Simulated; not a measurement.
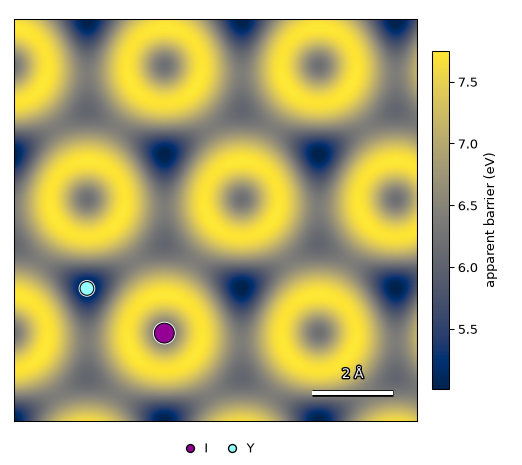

Map of the apparent barrier height, 0.952 eV Å² × (d ln I/dz)², 3.4 Å above monolayer Y2CI2 at −0.85 V; lighter colours are higher.

The STM signal is simulated in the Tersoff–Hamann approximation. Zero bias is put in the middle of the gap by convention. Bias windows are sharp sums over the levels of the k mesh.

Method: DFT PBE+D3(BJ), scalar-relativistic, plane waves, PAW. Cutoff 420 eV, 21 × 21 k-points, Gaussian smearing 0.05 eV, dipole correction. No spin polarisation. Spin–orbit coupling is left out; with I it can shift levels and gaps. The run warns that the functional's potential is rough in the thin density of the vacuum, where the tip is; weak contrasts and barriers may feel it.

Question: Where is the apparent barrier highest and lowest, and over what range?

Answer: It is highest, 7.7 eV, over points just beside the top I atoms, and lowest, 5.0 eV, over the sites above the Y atoms 2.2 Å below the top plane. The vacuum level lies 4.81 eV above zero bias, 5.05 eV above the highest filled states. The high values lie on or round the bright spots: there the density falls fastest, as the corrugation dies out with height.

Timing: 3 timed runs behind this (inputs of 5 atoms) took 41 s to 4 min of wall time each, on one thread of Arm Neoverse N1. Of these: PBE+D3(BJ) relaxation, 41 s. Launch command: `dft run input.yaml --threads 1 --pin off --max-ram 2211MiB --backend cpu --events-out ev --progress --plain --runs-dir out`. The hosts were shared, and the program was a development build.
